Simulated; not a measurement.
# C$_{3}$H$_{5}$FOSi: single-point calculation

The run: single-point calculation of C$_{3}$H$_{5}$FOSi, SMILES CC(F)=C1O[SiH2]1. Method and program: RKS r2SCAN-D4/def2-TZVPP.

The geometry comes from this level: PBE0-D4/def2-TZVP. Figures and captions count atoms from 1; the log counts them from 0 in places.

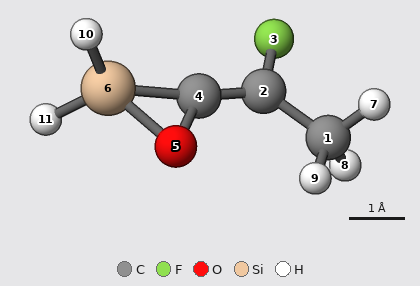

Figure 1. The structure as given in the input (ball-and-stick view, seen at a tilt; atoms are numbered from 1 in the order of the input). Bond lengths as drawn: C–C 1.32 to 1.48 Å, C–F 1.35 Å, C–H 1.09 Å, C–O 1.42 Å, C–Si 1.76 Å, H–Si 1.48 Å and O–Si 1.69 Å.

Input file
```yaml
crystal:
  periodic: [false, false, false]
  atoms:
    - {symbol: C, position_ang: [-0.411232, -0.804770, 1.695706]}
    - {symbol: C, position_ang: [0.168857, -0.833757, 0.337650]}
    - {symbol: F, position_ang: [0.739869, -2.008768, 0.003138]}
    - {symbol: C, position_ang: [0.181700, 0.143727, -0.547454]}
    - {symbol: O, position_ang: [-0.354645, 1.451772, -0.411863]}
    - {symbol: Si, position_ang: [0.360008, 1.231738, -1.923741]}
    - {symbol: H, position_ang: [0.358212, -1.003904, 2.447389]}
    - {symbol: H, position_ang: [-1.185266, -1.570723, 1.800146]}
    - {symbol: H, position_ang: [-0.851302, 0.173119, 1.888803]}
    - {symbol: H, position_ang: [1.607876, 1.977537, -2.182417]}
    - {symbol: H, position_ang: [-0.548675, 1.187031, -3.086757]}
basis:
  gaussian: {orbitals: def2-TZVPP}
hamiltonian: {xc: r2scan, dispersion: d4}
output: {forces: true, orbitals: {seedname: orbitals}}
```

Run on 4 threads of Arm Neoverse V1, 23 GiB of memory available, shared host.

Launched with:
```bash
dft run in.yaml --threads 4 --pin off --events-out ev --progress --plain --max-ram 10444MiB
```

The program's output
```
Functional definition: r2SCAN
  name "r2SCAN"
  cite "Furness, Kaplan, Ning, Perdew & Sun, J. Phys. Chem. Lett. 11, 8208 (2020) doi:10.1021/acs.jpclett.0c02405"
  cite "Furness, Kaplan, Ning, Perdew & Sun, J. Phys. Chem. Lett. 11, 9248 (2020) doi:10.1021/acs.jpclett.0c03077"
  parent r2scan
  parameter k0 = 0.174
  parameter k1 = 0.065
  parameter a1 = 4.9479
  exchange = r2scan_x(k0 = k0, k1 = k1, a1 = a1)
  correlation = r2scan_c
1430 factors; their error is unknown
mean field evaluation 1: about -15820.9199 eV, gradient 7.0e1 eV
mean field evaluation 2: about -15790.5296 eV, gradient 1.3e2 eV
mean field evaluation 4: about -15831.0894 eV, gradient 1.3e1 eV
mean field evaluation 8: about -15831.4754 eV, gradient 2.1e-1 eV
mean field evaluation 16: about -15831.4423 eV, gradient 9.4e-3 eV
mean field -15831.44232947 eV, -581.7947746709 hartree, gradient 2.4e-5 eV, S^2 0.000000; 0 other end points of the search recorded, 0 dependent functions left out
the calculation of the forces begins
reference -15831.44234260 eV, -581.7947751535 hartree; 27, 27 occupied and 240, 240 virtual orbitals, 1430 factors
Total energy: -15831.50012555 eV, -581.7968986379 hartree
Atom 0 at    -0.411232    -0.804770     1.695706 Å, force    -0.023626    -0.006275     0.061637 eV/Å
Atom 1 at     0.168857    -0.833757     0.337650 Å, force    -0.162569     0.157362     0.250107 eV/Å
Atom 2 at     0.739869    -2.008768     0.003138 Å, force     0.153987    -0.326560    -0.081519 eV/Å
Atom 3 at     0.181700     0.143727    -0.547454 Å, force     0.177629    -0.135054    -0.305669 eV/Å
Atom 4 at    -0.354645     1.451772    -0.411863 Å, force    -0.217348     0.363504     0.200513 eV/Å
Atom 5 at     0.360008     1.231738    -1.923741 Å, force     0.084635    -0.048036    -0.159899 eV/Å
Atom 6 at     0.358212    -1.003904     2.447389 Å, force    -0.012414    -0.004981     0.001586 eV/Å
Atom 7 at    -1.185266    -1.570723     1.800146 Å, force     0.008243     0.002747     0.010244 eV/Å
Atom 8 at    -0.851302     0.173119     1.888803 Å, force     0.007867    -0.017416    -0.003323 eV/Å
Atom 9 at     1.607876     1.977537    -2.182417 Å, force    -0.024842     0.001266     0.006169 eV/Å
Atom 10 at    -0.548675     1.187031    -3.086757 Å, force     0.008439     0.013443     0.020156 eV/Å
Dipole moment:     0.001652     0.205137    -0.183249 e Å
```

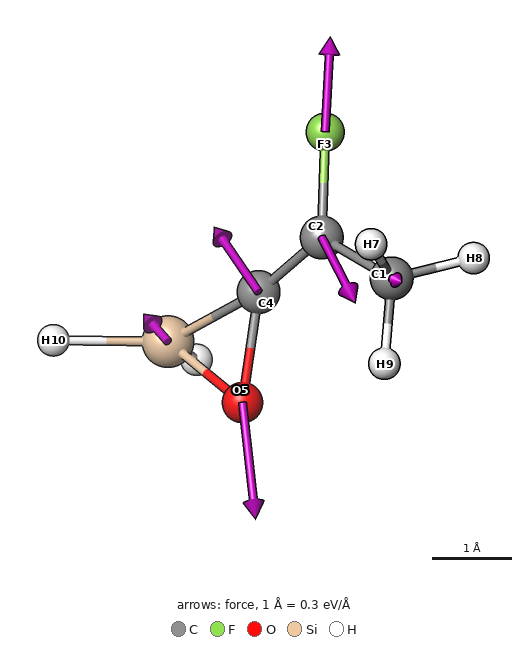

Figure 2. Forces on the atoms as pink arrows (ball-and-stick view, seen at a tilt; atoms are numbered from 1 in the order of the input); the smallest are left out. The largest act on O5 (0.47 eV/Å); C4 (0.38 eV/Å); F3 (0.37 eV/Å); C2 (0.34 eV/Å), among others. The geometry is not a stationary point of this energy.

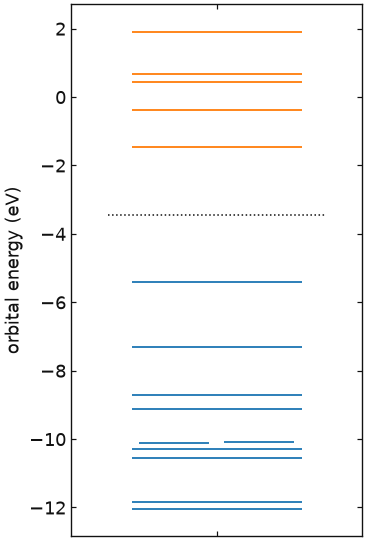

Figure 3. Orbital energies near the frontier; the dotted line parts filled from empty levels, and levels within 0.02 eV of each other stand side by side. Highest filled −5.41 eV, lowest empty −1.46 eV, 3.95 eV apart.

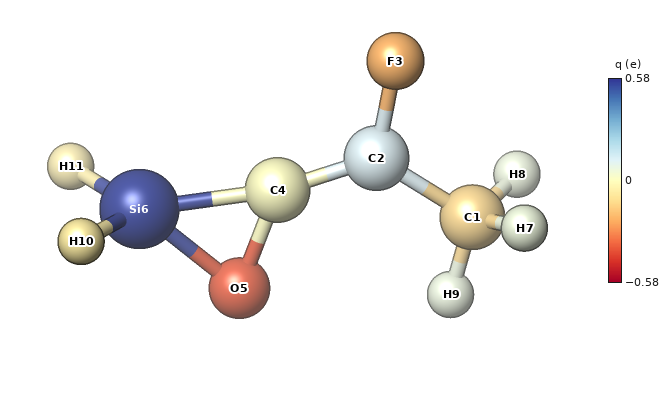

Figure 4. Mulliken charges, as the colour of each atom (ball-and-stick view, seen at a tilt; atoms are numbered from 1 in the order of the input). By element: C −0.13 to +0.12, F −0.22, O −0.39, Si +0.56 and H −0.06 to +0.07 e.

Summary

```tsv
quantity	value
outcome	converged
total energy	−15831.5001 eV
mean-field energy	−15831.4423 eV
dispersion energy	−0.0578 eV
SCF solution under orbital rotations	stable
HOMO	−5.41 eV
LUMO	−1.46 eV
largest force (length of the vector)	0.469 eV/Å
dipole moment	1.32 D
wall time	5.5 s (CPU time 19 s)
peak memory	0.38 GiB
```
